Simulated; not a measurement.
# SnO2: a sublattice displacement scan, part 2 of 2

This session takes SnO2 and sets out to measure how stiffly every Sn atom is held.

DFT LDA, scalar-relativistic, plane waves, PAW.

## (6) At x = -0.300 Å

The input, input.yaml:

```yaml
crystal:
  lattice:
    - [1.6170930752, 0.9336291223, 4.800592584]
    - [-1.6170930752, 0.9336291223, 4.800592584]
    - [0.0, -1.8672582446, 4.800592584]
  atoms:
    - { symbol: Sn, position: [0.5370971507, 0.5370971507, 0.3959521113] }
    - { symbol: O, position: [0.23717, 0.23717, 0.23717] }
    - { symbol: O, position: [0.76283, 0.76283, 0.76283] }
basis:
  ecutwfc: 420
kpoints:
  mp_grid: { grid: [12, 12, 12] }
hamiltonian:
  xc: lda
scf:
  occupations: { method: gaussian, width: 0.05 }
output:
  forces: true
  stress: true
  eigenvalues: true
  write_density: true
  write_potential: true
  elf: true
  volumetric_format: npy
```

Launch:

```console
$ dft run input.yaml --threads 1 --pin off --max-ram 1228MiB --backend cpu --events-out ev --progress --plain --runs-dir out
```

The log of the run:

```text
Warning: RAYON_NUM_THREADS=1 ignored (pool sized by the plan → 1); use --threads N
basis.fft_grid_basis auto: the FFT boxes are laid along the combinations [[1, -1, 0], [0, 1, 0], [0, -1, 1]] of the cell's own vectors, 3.234, 5.151 and 3.234 Å long. The dense box has 24×36×24 points. Along the cell's own vectors, as sized, it would have 36×36×36, 2.25 times as many. Of the 2 symmetry operations that the crystal satisfies within crystal.symmetry.tolerance (time reversal apart; of a slab, those that keep its plane) the dense box along the cell's own vectors carries 2, and the one as laid loses 1 of those. basis.fft_grid_basis: typed keeps the cell's own vectors: state it where this run's energies or levels are differenced outside the engine with another run's, or held beside a run that keeps those vectors. Those combinations have planes normal to reciprocal vector 3, as the cell's own vectors have. Each planar average written beside output.write_density, output.write_potential has a row for each plane of the box: 24. The volumetric files lie along those combinations, not along the cell's own vectors: a cube or XSF file states them, and fields.json those of NumPy files.
Engine: dft, aarch64-unknown-linux-gnu
Pseudopotentials: kind: paw
Pseudopotential: Sn, paw, valence charge 14, recommended cutoff 420 eV (normal), Sn.paw
Pseudopotential: O, paw, valence charge 6, recommended cutoff 420 eV (normal), O.paw
Functional definition: SPW92
  exchange = slater_x
  correlation = pw_c
Crystal: 3 atoms, lattice volume = 43.487 Å³
Basis set: ecut = 420 eV, 863 PW (Γ), FFT grids on a1−a2, a2, −a2+a3
Bands: 17, of which v1, the nominal top of the filled ones, is band 13 counted from 1 (12 counted from 0)
Symmetry: 2 space group operations
Space group: Cm (ITA 8), of the structure as read, at distance tolerance 3.5e-5 Å
k-points: 476 of 1728 (time reversal used)
Non-local potential: Sn, projectors of the file, l = 0: 2, l = 1: 2, l = 2: 2, l = 3: 2
Non-local potential: O, projectors of the file, l = 0: 2, l = 1: 2, l = 2: 1
PAW form: soft (Blöchl's): semilocal exchange-correlation on the pseudo side does not see the compensation charge
PAW frozen core: Sn, regenerated for the run's functional, and the local potential with it (the file was generated under x = pbe(κ = 0.804, μ = 0.2195149727645171), c = pbe(β = 0.06672455060314922))
PAW frozen core: O, regenerated for the run's functional, and the local potential with it (the file was generated under x = pbe(κ = 0.804, μ = 0.2195149727645171), c = pbe(β = 0.06672455060314922))
PAW one-centre angular grid: Sn, 590 points (default); XC on 64 Gauss nodes
PAW one-centre angular grid: O, 110 points (default); XC on 64 Gauss nodes
Initial density: superposition of atomic densities (neutral atoms: chi_scale 0, normalization atom), corrected by the library's trained network
Initial wavefunctions: pseudopotential atomic-orbital guess
Functional: x = slater, c = lda
SCF iter   1: F=—  HF=-6988.753376 eV  |F-HF|=—  |Δ(HF+E_count)|=         —  Δρ=1.68e-2  dr2=1.10e-1  ethr=1.77e-3  ⟨swp⟩=6.0  Hψ=43217  notcnv=0
preconditioner: auto → none  [insulator: Δε(μ)=1.477 eV  Ē_g=19.296 eV  σ=0.050 eV  W_gap=1.00  n_scr=14 (ndim 8)  ℏωp=28.7 eV  f_vac=0.165  D(μ)=0.00/eV (n_scr^D=0)  ε∞_Penn≈3.2]
SCF iter   2: F=—  HF=-6988.734209 eV  |F-HF|=—  |Δ(HF+E_count)|=   1.92e-2  Δρ=1.16e-2  dr2=4.62e-2  ethr=4.22e-4  ⟨swp⟩=2.0  Hψ=17100  notcnv=0
SCF iter   3: F=—  HF=-6988.723099 eV  |F-HF|=—  |Δ(HF+E_count)|=   1.11e-2  Δρ=3.46e-3  dr2=4.47e-3  ethr=1.78e-4  ⟨swp⟩=2.1  Hψ=13008  notcnv=0
SCF iter   4: F=—  HF=-6988.722287 eV  |F-HF|=—  |Δ(HF+E_count)|=   8.12e-4  Δρ=1.58e-3  dr2=8.21e-4  ethr=1.72e-5  ⟨swp⟩=2.4  Hψ=11493  notcnv=0
SCF iter   5: F=—  HF=-6988.722094 eV  |F-HF|=—  |Δ(HF+E_count)|=   1.94e-4  Δρ=4.99e-4  dr2=5.50e-5  ethr=3.16e-6  ⟨swp⟩=1.6  Hψ=10066  notcnv=0
SCF iter   6: F=—  HF=-6988.722078 eV  |F-HF|=—  |Δ(HF+E_count)|=   1.58e-5  Δρ=6.37e-5  dr2=7.48e-7  ethr=2.12e-7  ⟨swp⟩=2.3  Hψ=11602  notcnv=0
SCF iter   7: F=-6988.722078 eV  HF=-6988.722078 eV  |F-HF|=7.93e-9  |Δ(HF+E_count)|=   5.35e-8  Δρ=1.12e-5  dr2=2.07e-8  ethr=3.85e-10  ⟨swp⟩=10.3  Hψ=63461  notcnv=0
SCF 1 converged in 7 iterations: F = -6988.722078 eV  dr2 = 2.07e-8
SCF converged after 7 iterations
Free energy (F): -6988.722078 eV
Harris-Foulkes:  -6988.722078 eV  (|F-HF|=7.93e-9)
Internal energy: -6988.722078 eV  (E = F + TS)
E sigma→0 (E₀):  -6988.722078 eV
Fermi energy:    6.527783 eV
--- Per-component energies (eV) ---
  E_band       = -142.698076
  E_kinetic    = 537.429734
  E_local      = -2007.606918  (includes V_loc(G=0)·N_el)
  E_nonlocal   = 74.974384
  E_hartree    = 988.852838
  E_xc         = -520.652379
  E_vxc        = -281.553844  (∫ρ·V_xc dr)
  E_paw        = -4298.694383  (= ΣΔE_a)
  E_vpaw       = -443.653693  (= ΣTr[D̂ρ^β])
  E_aug_tail   = 0.004916  (compensation charges beyond the density's cutoff)
  E_ewald      = -1763.649011
  E_core_change = 0.618741  (= ΣΔE_core)
  E_smearing   = -0.000000  (= −TS)
  E_closure    = 0.000000  (closes the sum)
  Σ components = -6988.722078   (vs F -6988.722078, Δ=0.00e0)
--- Forces (eV/Å), atoms counted from 1 ---
  atom   1  Sn     0.00000000    -4.94135668     3.69393678
  atom   2  O      0.00000000     0.47085089    -1.56362713
  atom   3  O      0.00000000     4.47055033    -2.13040112
  max |Σ_I F_I| component: 9.15e-5 eV/Å
--- Stress (GPa, compression-positive) ---
      -10.376101       0.000000       0.000000
        0.000000      12.019114     -12.428946
        0.000000     -12.428947      -2.687304
  P = ⅓ Tr σ = -0.3481 GPa (-3.481 kbar)
--- Band table (eV; the first three rows and the last of 476) ---
  k-point 0: bands = ["-14.7570", "-14.1086", "-14.0483", "-13.8758", "-13.8403", "-12.1492", "-9.7126", "1.7437", "3.5171", "4.2384", "4.9459", "5.4420", "5.6514", "7.3392", "11.4651", "16.3462", "16.3844"]
  k-point 1: bands = ["-14.7779", "-14.1020", "-14.0306", "-13.8835", "-13.8424", "-12.0915", "-9.6386", "1.6588", "3.1915", "4.0735", "5.0009", "5.2764", "5.5963", "7.7899", "11.7152", "15.8839", "16.5004"]
  k-point 2: bands = ["-14.8499", "-14.0695", "-13.9840", "-13.9010", "-13.8460", "-11.9173", "-9.4476", "1.2458", "2.7162", "3.7040", "4.7688", "5.0791", "5.6098", "8.7149", "12.3116", "15.0411", "16.9042"]
  k-point 475: bands = ["-14.7575", "-14.1100", "-14.0482", "-13.8756", "-13.8401", "-12.0598", "-9.8511", "2.1578", "3.5063", "4.2209", "4.3218", "4.9447", "5.6148", "8.5560", "11.3272", "16.5344", "17.2929"]
```

Wall time 55 s (1 thread of an Arm CPU, shared host); peak memory 0.59 GiB.

The maps below are laid out on this run's own conventional cell (a, b, c = 5.602, 3.234, 5.151 Å).

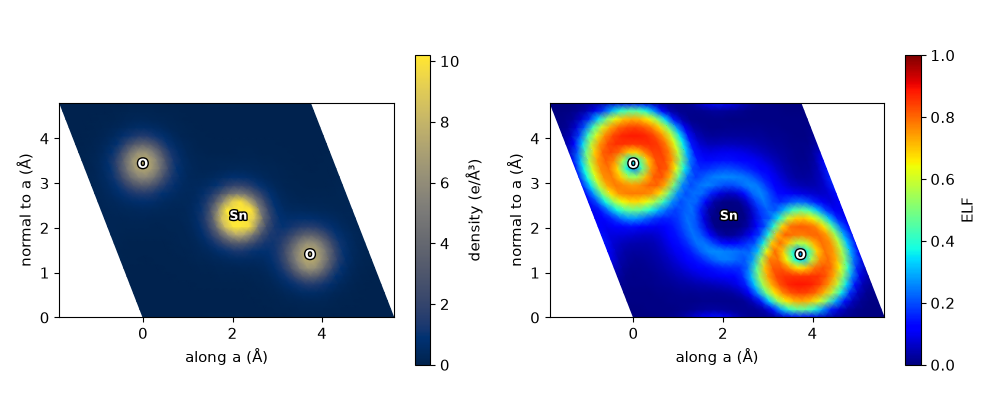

Density (left) and ELF (right) in a lattice plane of the grid's cell (edges 5.60 and 5.15 Å, at 0.000 of the third edge), which holds Sn and O. Only atoms in the plane are labelled; the density scale stops at 10.19 e/Å³. Both are smooth fields of the valence electrons: close to the nuclei they are not physical.

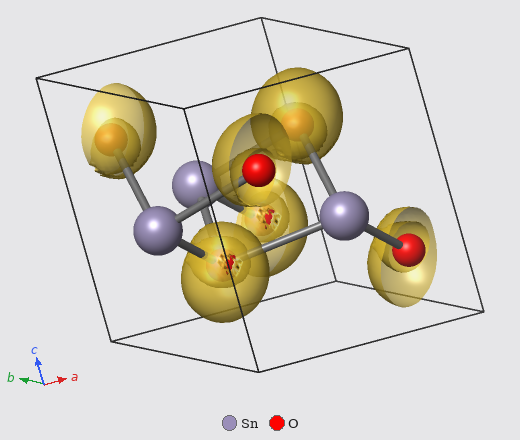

Surface of ELF = 0.78, drawn in one cell.

Outside the cores ELF peaks at 0.89 beside O, off the lines to its neighbours, 0.7 Å from O; 0.84 in the shell around O, 0.6 Å from O.

## (7) Point x = 0.225 Å

Edit input.yaml of step 6 so:

```diff
@@ -6,3 +6,3 @@
   atoms:
-    - { symbol: Sn, position: [0.5370971507, 0.5370971507, 0.3959521113] }
+    - { symbol: Sn, position: [0.472177137, 0.472177137, 0.5780359165] }
     - { symbol: O, position: [0.23717, 0.23717, 0.23717] }
@@ -21,5 +21 @@
   eigenvalues: true
-  write_density: true
-  write_potential: true
-  elf: true
-  volumetric_format: npy
```

Launch:

```console
$ dft run input.yaml --threads 1 --pin off --max-ram 1228MiB --backend cpu --events-out ev --progress --plain --runs-dir out
```

The log of the run (excerpt; [...] marks lines left out):

```text
Warning: RAYON_NUM_THREADS=1 ignored (pool sized by the plan → 1); use --threads N
[...]
[... 4 set-up lines as earlier in the session ...]
[...]
Crystal: 3 atoms, lattice volume = 43.487 Å³
Basis set: ecut = 420 eV, 863 PW (Γ), FFT grids on a1−a3, a2−a3, a3
Bands: 17, of which v1, the nominal top of the filled ones, is band 13 counted from 1 (12 counted from 0)
[... 2 set-up lines as earlier in the session ...]
k-points: 476 of 1728 (time reversal used)
[...]
SCF iter   1: F=—  HF=-6989.122255 eV  |F-HF|=—  |Δ(HF+E_count)|=         —  Δρ=1.68e-2  dr2=1.09e-1  ethr=1.77e-3  ⟨swp⟩=6.0  Hψ=43014  notcnv=0
[...]
SCF iter   7: F=-6989.090735 eV  HF=-6989.090735 eV  |F-HF|=6.47e-9  |Δ(HF+E_count)|=   2.06e-8  Δρ=1.15e-5  dr2=2.23e-8  ethr=3.85e-10  ⟨swp⟩=6.5  Hψ=40497  notcnv=0
[...]
SCF converged after 7 iterations
Free energy (F): -6989.090735 eV
[...]
E sigma→0 (E₀):  -6989.090735 eV
Fermi energy:    6.551002 eV
[...]
--- Forces (eV/Å), atoms counted from 1 ---
  atom   1  Sn     0.00000000     3.07428050    -2.41717384
  atom   2  O      0.00000000    -2.59018667     1.02913997
  atom   3  O      0.00000000    -0.48413781     1.38814280
[...]
--- Stress (GPa, compression-positive) ---
      -10.281680       0.000000       0.000000
        0.000000       1.728063      -6.704460
        0.000000      -6.704459      -4.922693
  P = ⅓ Tr σ = -4.4921 GPa (-44.921 kbar)
--- Band table (eV; the first three rows and the last of 476) ---
  k-point 0: bands = ["-14.4272", "-14.0993", "-14.0225", "-13.8397", "-13.8186", "-12.1322", "-9.8669", "1.7611", "3.7616", "4.3202", "4.8851", "5.3693", "5.5580", "7.3946", "11.3600", "16.3941", "16.4262"]
[...]
```

It took 38 s on 1 thread of an Arm CPU, shared host; peak memory 0.6 GiB.

## (8) x = -0.150 Å

Edit input.yaml of step 7 so:

```diff
@@ -6,3 +6,3 @@
   atoms:
-    - { symbol: Sn, position: [0.472177137, 0.472177137, 0.5780359165] }
+    - { symbol: Sn, position: [0.5185485754, 0.5185485754, 0.4479760556] }
     - { symbol: O, position: [0.23717, 0.23717, 0.23717] }
```

Launch:

```console
$ dft run input.yaml --threads 1 --pin off --max-ram 1228MiB --backend cpu --events-out ev --progress --plain --runs-dir out
```

The log of the run (excerpt; [...] marks lines left out):

```text
Warning: RAYON_NUM_THREADS=1 ignored (pool sized by the plan → 1); use --threads N
[...]
[... 4 set-up lines as earlier in the session ...]
[...]
Crystal: 3 atoms, lattice volume = 43.487 Å³
Basis set: ecut = 420 eV, 863 PW (Γ), FFT grids on a1−a3, a2−a3, a3
Bands: 17, of which v1, the nominal top of the filled ones, is band 13 counted from 1 (12 counted from 0)
[... 2 set-up lines as earlier in the session ...]
k-points: 476 of 1728 (time reversal used)
[...]
SCF iter   1: F=—  HF=-6989.348406 eV  |F-HF|=—  |Δ(HF+E_count)|=         —  Δρ=1.68e-2  dr2=1.10e-1  ethr=1.77e-3  ⟨swp⟩=6.0  Hψ=42948  notcnv=0
[...]
SCF iter   7: F=-6989.316367 eV  HF=-6989.316367 eV  |F-HF|=5.98e-9  |Δ(HF+E_count)|=   1.31e-8  Δρ=1.24e-5  dr2=2.56e-8  ethr=3.85e-10  ⟨swp⟩=6.2  Hψ=38445  notcnv=0
[...]
SCF converged after 7 iterations
Free energy (F): -6989.316367 eV
[...]
E sigma→0 (E₀):  -6989.316367 eV
Fermi energy:    6.572374 eV
[...]
--- Forces (eV/Å), atoms counted from 1 ---
  atom   1  Sn     0.00000000    -1.76638612     1.45265683
  atom   2  O      0.00000000     0.43673250    -1.19465849
  atom   3  O      0.00000000     1.32967676    -0.25807807
[...]
--- Stress (GPa, compression-positive) ---
      -10.158634       0.000000       0.000000
        0.000000      -4.999411      -2.893662
        0.000000      -2.893660      -6.336577
  P = ⅓ Tr σ = -7.1649 GPa (-71.649 kbar)
--- Band table (eV; the first three rows and the last of 476) ---
  k-point 0: bands = ["-14.2385", "-14.0731", "-14.0064", "-13.8137", "-13.8031", "-12.0836", "-9.9953", "1.7731", "4.0218", "4.3762", "4.8431", "5.1669", "5.5666", "7.4389", "11.2801", "16.4337", "16.4528"]
[...]
```

Run time: 39 s. Hardware: 1 thread of an Arm CPU, shared host; peak memory 0.6 GiB.

## (9) The scan collected

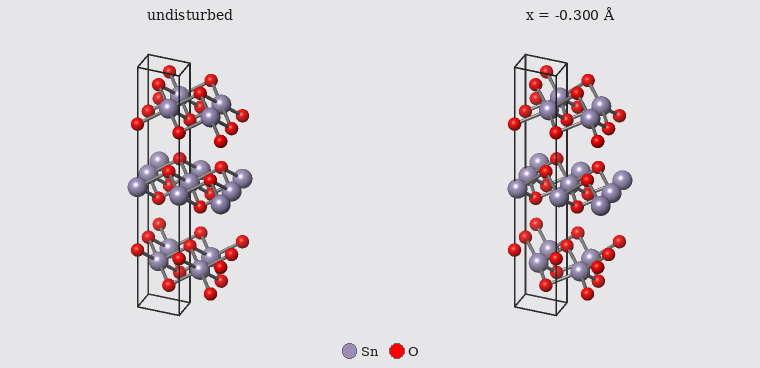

The undisturbed cell and the costliest point of the scan, at one scale, with neighbouring cells.

Collected from the runs (energy zero: the undisturbed cell):

```csv
x (Å),ΔE (meV/cell),force on the moved atoms (eV/Å),pressure (GPa),gap on the mesh (eV)
-0.300,753.3,6.106,-0.3,1.63
-0.150,159.1,2.246,-7.2,1.74
0.000,0.0,0.000,-9.1,1.77
0.225,384.7,-3.856,-4.5,1.69
```

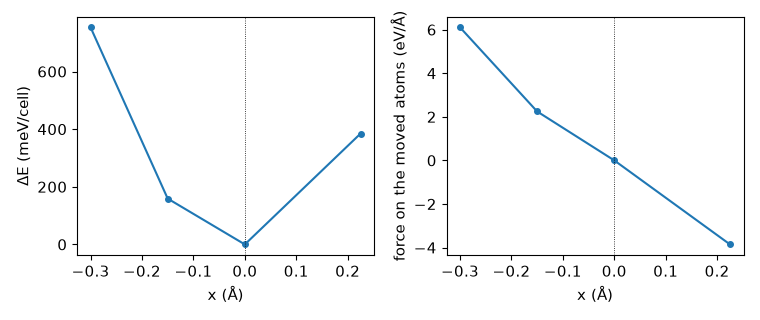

ΔE and force on the moved atoms along the scan.

## (10) Summary of results

This closing draws on all 2 parts.

```
                                                                      quantity                                                        value
              force constant along x, from the points at -0.150, 0 and 0.225 Å                                                  15.84 eV/Å²
step 4, run with mp_grid.shift [0.5, 0.5, 0.5], chi_scale 0.3 (against step 3)  0.0 meV/atom; the gap on the mesh goes from 1.77 to 1.81 eV
```

The restoring force grows by 15.84 eV/Å per Å near the site. The step of 0.23 Å is wide, so anharmonic terms mix in. No sampled point lies below the undisturbed cell. The gap on the mesh stays between 1.63 and 1.77 eV.
